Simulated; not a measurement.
**SnSb: bonding charge in real space**

Aim: see in SnSb how the density differs from that of free atoms, which states sit where, how expansion changes the bonding charge, how the functional moves the density, where an added electron goes and where a hole goes. The geometry is as listed and is not relaxed.

Method: DFT PBE, scalar-relativistic, plane waves, PAW.

### Step 1. Starting point

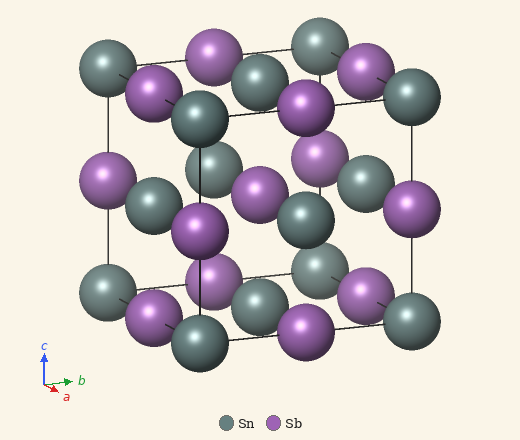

The starting structure, seen slightly off an axis (tin teal, antimony purple). Atoms on the faces are drawn again on the opposite ones. The cell drawn here is the conventional one.

As a file:

```cif
data_structure
_symmetry_space_group_name_H-M 'Fm-3m'
_symmetry_Int_Tables_number 225
_cell_length_a 6.1300
_cell_length_b 6.1300
_cell_length_c 6.1300
_cell_angle_alpha 90.000
_cell_angle_beta 90.000
_cell_angle_gamma 90.000
_cell_volume 230.35
loop_
_atom_site_label
_atom_site_type_symbol
_atom_site_symmetry_multiplicity
_atom_site_Wyckoff_symbol
_atom_site_fract_x
_atom_site_fract_y
_atom_site_fract_z
_atom_site_occupancy
Sn1 Sn 4 a 0.00000 0.00000 0.00000 1
Sb1 Sb 4 b 0.50000 0.00000 0.00000 1
```

The structure comes from the Crystallography Open Database.

### Step 2. Ground state at the listed geometry

File input.yaml:

```yaml
crystal:
  lattice:
    - [0.0, 3.065, 3.065]
    - [3.065, 0.0, 3.065]
    - [3.065, 3.065, 0.0]
  atoms:
    - { symbol: Sn, position: [0.0, 0.0, 0.0] }
    - { symbol: Sb, position: [0.5, 0.5, 0.5] }
basis:
  ecutwfc: 420
  fft_grid_basis: typed
kpoints:
  mp_grid: { grid: [10, 10, 10] }
hamiltonian:
  xc: pbe
scf:
  occupations: { method: gaussian, width: 0.05 }
output:
  forces: true
  stress: true
  eigenvalues: true
  bader: true
  write_density: true
  volumetric_format: npy
  elf: true
```

The run is started by

```bash
dft run input.yaml --threads 2 --pin off --max-ram 5120MiB --backend cpu --events-out ev --progress --plain --runs-dir out
```

Log, shortened:

```text
Warning: RAYON_NUM_THREADS=2 ignored (pool sized by the plan → 2); use --threads N
[...]
Pseudopotentials: kind: paw
Pseudopotential: Sn, paw, valence charge 14, recommended cutoff 420 eV (normal), Sn.paw
Pseudopotential: Sb, paw, valence charge 15, recommended cutoff 420 eV (normal), Sb.paw
Functional definition: PBE
[...]
Crystal: 2 atoms, lattice volume = 57.587 Å³
Basis set: ecut = 420 eV, 1139 PW (Γ), exchange–correlation on 60×60×60 points (8 copies of the dense FFT grid, shifted against one another)
Bands: 19, of which v1, the nominal top of the filled ones, is band 15 counted from 1 (14 counted from 0)
Symmetry: 48 space group operations
Space group: Fm-3m (ITA 225), of the structure as read, at distance tolerance 3.9e-5 Å
k-points: 47 of 1000
[...]
SCF iter   1: F=—  HF=-12508.673752 eV  |F-HF|=—  |Δ(HF+E_count)|=         —  Δρ=9.09e-4  dr2=4.51e-4  ethr=1.77e-3  ⟨swp⟩=6.3  Hψ=4685  notcnv=0
[...]
SCF iter   6: F=-12508.672468 eV  HF=-12508.672468 eV  |F-HF|=6.26e-9  |Δ(HF+E_count)|=   1.74e-7  Δρ=4.48e-6  dr2=6.67e-9  ethr=3.45e-10  ⟨swp⟩=6.8  Hψ=4459  notcnv=0
[...]
SCF converged after 6 iterations
Free energy (F): -12508.672468 eV
[...]
E sigma→0 (E₀):  -12508.671392 eV
Entropy (-TS):   -0.002153 eV (-1.076 meV/atom)
Fermi energy:    10.035194 eV
[...]
--- Forces (eV/Å), atoms counted from 1 ---
  atom   1  Sn    -0.00000000    -0.00000000    -0.00000000
  atom   2  Sb     0.00000000     0.00000000     0.00000000
[...]
--- Stress (GPa, compression-positive) ---
        1.695392      -0.000000       0.000000
        0.000000       1.695392      -0.000000
       -0.000000      -0.000000       1.695392
  P = ⅓ Tr σ = 1.6954 GPa (16.954 kbar)
--- Band table (eV; the first three rows and the last of 47) ---
  k-point 0: bands = ["-18.7316", "-18.7316", "-18.7203", "-18.7203", "-18.7203", "-11.3492", "-11.3492", "-11.3398", "-11.3398", "-11.3398", "-1.6458", "7.6769", "9.2881", "9.2881", "9.2881", "14.6505", "14.6505", "14.6505", "15.5096"]
[...]
--- Bader charges: 2 sites ---
  site symbol  charge [e]  shift [e]
     0     Sn      0.3108     0.0000
     1     Sb     -0.3108     0.0000
  estimated error of the sums over rays = 3.0e-4 e
```

Wall time 8.2 s (2 threads of Intel Xeon Platinum 8259CL at 2.50GHz (Skylake/Cascade Lake), shared host); peak memory 0.44 GiB.

### Step 3. The fields of the base run

The maps below are laid out on this run's own conventional cell (a, b, c = 6.130, 6.130, 6.130 Å).

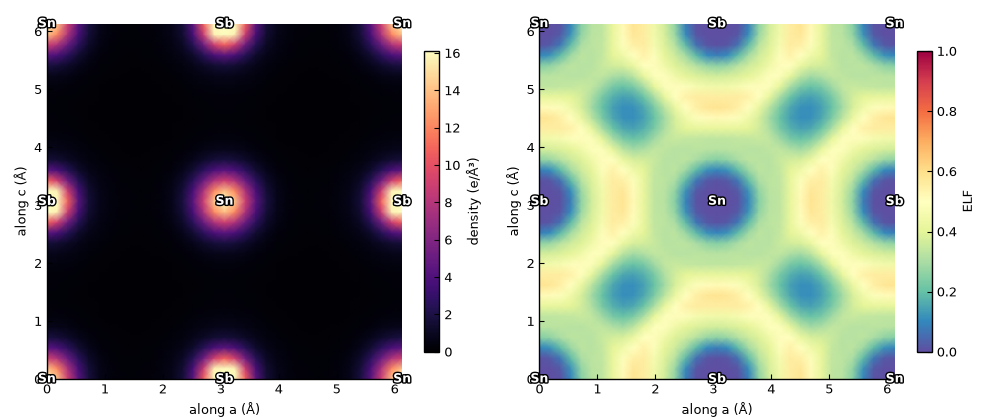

Density (left) and ELF (right) in a lattice plane of the grid's cell (edges 6.13 and 6.13 Å, at 0.000 of the third edge), which holds Sn and Sb. Only atoms in the plane are labelled; the density scale stops at 16.11 e/Å³. Both are smooth fields of the valence electrons: close to the nuclei they are not physical.

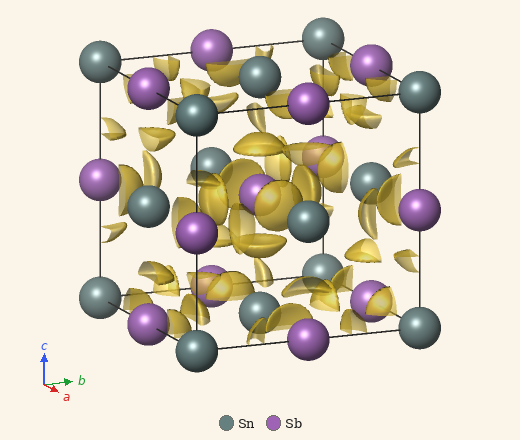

Surface of ELF = 0.52, drawn in one cell.

The highest ELF values outside the cores: 0.58 on the Sb–Sn line, 1.4 Å from Sb.

The reference for the deformation density is the superposition of neutral spherical atoms (taken from a run stopped after its first cycle, not shown).

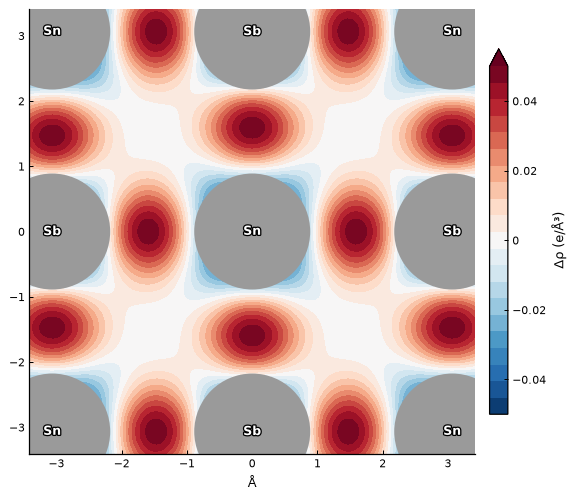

Density of the crystal less the sum of free-atom densities: a map on the (100) plane of the conventional cell, with grey discs over the atomic cores.

> What does the deformation density say about the bonding?

- Sb–Sn (3.06 Å): Δρ is +0.05 e/Å³ at the midpoint.
- Outside the cores the largest gain is 0.05 e/Å³, 1.5 Å from a Sn nucleus, and the largest loss 0.03 e/Å³, at the edge of the Sn core regions.
- In all about 0.14 e an atom is rearranged against the free atoms.
- Bader charges: Sn +0.31 and Sb −0.31 e.

### Step 4. Energy-resolved densities and projections

The windows are set from the levels of the base run, in eV from its Fermi level.

input.yaml, as its differences from that of step 2:

```diff
@@ -17,9 +17,28 @@
   occupations: { method: gaussian, width: 0.05 }
+  n_extra_bands: 6
 output:
   forces: true
-  stress: true
+  stress: false
   eigenvalues: true
-  bader: true
-  write_density: true
+  bader: false
+  write_density: false
   volumetric_format: npy
-  elf: true
+  band_densities:
+    - { e_range: [-0.25, 0.25] }
+    - { e_range: [-1.2, 0.0] }
+    - { e_range: [0.0, 1.2] }
+    - { e_range: [-8.03, -5.34] }
+    - { e_range: [-5.34, -2.67] }
+    - { e_range: [-11.71, -8.77] }
+    - { e_range: [-21.44, -21.33] }
+  dos:
+    e_range: [-30, 8]
+    de: 0.02
+    method: { smearing: { sigma: 0.03, scheme: gaussian } }
+    projected: { site_lists: { Sb: [Sb], Sn: [Sn] } }
+checkpoint:
+  read: start.run
+  write: ck
+  compress: false
+  write_wavefunctions: false
+  write_every: 100000
```

The run is started by

```bash
dft run input.yaml --threads 2 --pin off --max-ram 5120MiB --backend cpu --events-out ev --progress --plain --runs-dir out
```

Log, shortened:

```text
Warning: RAYON_NUM_THREADS=2 ignored (pool sized by the plan → 2); use --threads N
scf.n_extra_bands = 6 over 15 filled bands (N_el = 29.0): the run solves 21 bands
[...]
[... 4 set-up lines as earlier in the session ...]
[...]
Crystal: 2 atoms, lattice volume = 57.587 Å³
Basis set: ecut = 420 eV, 1139 PW (Γ), exchange–correlation on 60×60×60 points (8 copies of the dense FFT grid, shifted against one another)
Bands: 21, of which v1, the nominal top of the filled ones, is band 15 counted from 1 (14 counted from 0)
[... 2 set-up lines as earlier in the session ...]
k-points: 47 of 1000
[...]
E sigma→0 (E₀):  -12508.671392 eV
Entropy (-TS):   -0.002153 eV (-1.076 meV/atom)
Fermi energy:    10.035208 eV
[...]
--- Forces (eV/Å), atoms counted from 1 ---
  atom   1  Sn     0.00000000    -0.00000000    -0.00000000
  atom   2  Sb     0.00000000    -0.00000000     0.00000000
[...]
--- Band table (eV; the first three rows and the last of 47) ---
[... band rows left out ...]
[...]
--- Band densities, each state counted as filled ---
  window                                       electrons  max residual (eV)  cut levels
  e_range: [-0.25, 0.25]                        0.572000             1.4e-4           0
  e_range: [-1.2, 0]                            1.390000             2.2e-6           0
  e_range: [0, 1.2]                             0.952000             1.9e-4           0
  e_range: [-8.03, -5.34]                       1.714000             2.3e-6           0
  e_range: [-5.34, -2.67]                       1.970000             2.3e-6           0
  e_range: [-11.71, -8.77]                      2.000000             2.1e-6           0
  e_range: [-21.44, -21.33]                    10.000000             1.2e-6           0
```

Run time: 2.1 s. Hardware: 2 threads of Intel Xeon Platinum 8259CL at 2.50GHz (Skylake/Cascade Lake), shared host; peak memory 0.41 GiB.

| window (eV from the Fermi level) | what it holds | electrons a cell | main Löwdin character |
| --- | --- | --- | --- |
| −21.44 to −21.33 eV | a separate group of bands (semicore or deep states) | 10.00 | Sn 4d (over 95 %) |
| −11.7 to −8.8 eV | a separate group of bands | 2.00 | Sb 5s (60 %), Sn 5p (20 %) and Sn 5s (15 %) |
| −8.0 to −5.3 eV | the lower third of the occupied valence band | 1.71 | Sn 5s (55 %), Sb 5p (25 %) and Sb 5s (15 %) |
| −5.3 to −2.7 eV | the middle third of the occupied valence band | 1.97 | Sb 5p (45 %), Sn 5p (40 %) and Sn 5s (10 %) |
| −1.2 to 0.0 eV | the filled states just under the Fermi level | 1.39 | Sb 5p (55 %) and Sn 5p (30 %) |
| −0.25 to +0.25 eV | the states at the Fermi level | 0.57 | Sb 5p (55 %), Sn 5p (30 %) and Sn 5s (10 %) |
| 0.0 to +1.2 eV | the empty states just over the Fermi level | 0.95 | Sb 5p (50 %), Sn 5p (30 %) and Sn 5s (15 %) |

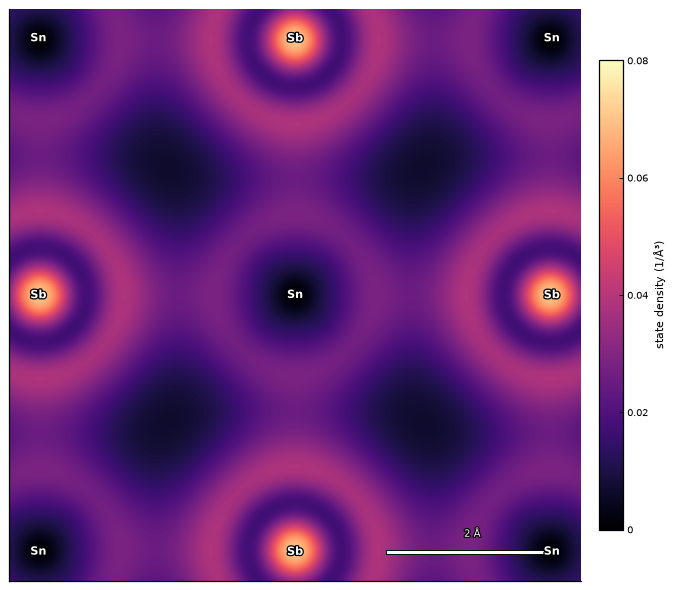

Density of the Kohn–Sham states from −0.25 to +0.25 eV about the Fermi level (the states at the Fermi level), scaled to one electron a cell: a map on the (100) plane of the conventional cell.

> What is the character of these states?

- Projected on a minimal set of atomic orbitals (Löwdin), they are Sb 5p (55 %), Sn 5p (30 %) and Sn 5s (10 %).
- In space (atomic cells sized by Bader volumes) the density divides as Sb about 60 % and Sn about 40 %.

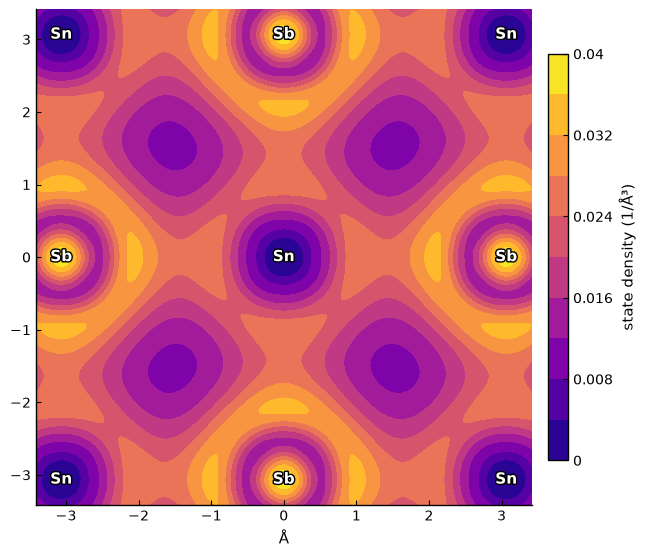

Density of the Kohn–Sham states from −5.3 to −2.7 eV about the Fermi level (the middle third of the occupied valence band), scaled to one electron a cell: a map on the (010) plane of the conventional cell.

> Describe these states.

- Löwdin projections on the PAW files' atomic orbitals give Sb 5p (45 %), Sn 5p (40 %) and Sn 5s (10 %).
- In space (atomic cells sized by Bader volumes) the density divides as Sb about 60 % and Sn about 40 %.
- The states are spread widely through the cell.

(Part 1 of 2 ends here.)
